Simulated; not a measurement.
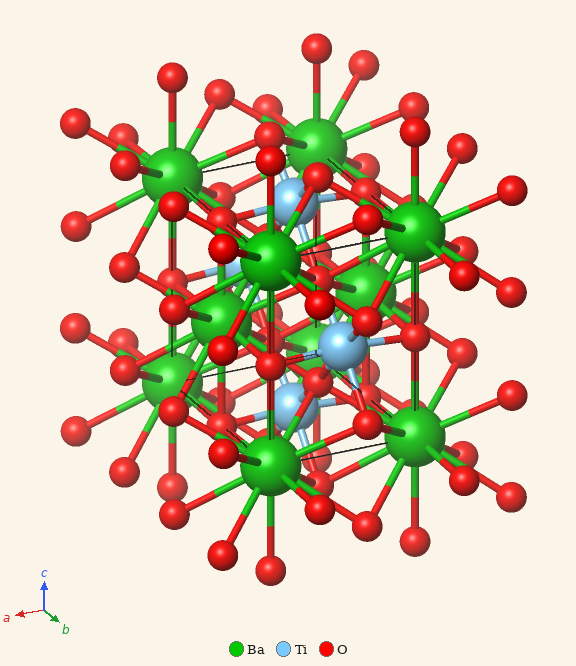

Ball-and-stick drawing of the structure, looking from a general direction. The lines enclose the conventional unit cell; boundary atoms appear with their images. A few atoms beyond the faces are included.

BaTiO3, space group Amm2 (No. 38), a = 4.09 Å, b = 5.71 Å, c = 5.72 Å, α = 90.00°, β = 90.00°, γ = 90.00°.

Theory: DFT PBE+U, scalar-relativistic, plane waves, PAW. Numerical settings: a plane-wave cutoff of 420 eV, a 6×4×4 k-point grid, Gaussian smearing of 0.02 eV, U_eff = 4.00 eV on Ti d, no spin polarisation.

What is the electronic character?

Answer. A semiconductor at this level, with a gap of 2.43 eV on the k-mesh (the true edges may lie between mesh points, so the gap can be somewhat smaller).

Origin of the cell: a structure listed in the Materials Project. It was relaxed with the program, DFT PBE+U, scalar-relativistic, plane waves, PAW under a constraint or pressure on the cell, so some stress remains.

Timing: the PBE+U cell relaxation behind this (10 atoms in its input) took 4.5 min on one thread of Arm Neoverse V2, with a peak memory of 0.59 GiB. The host was shared with other jobs. The program was a development build.
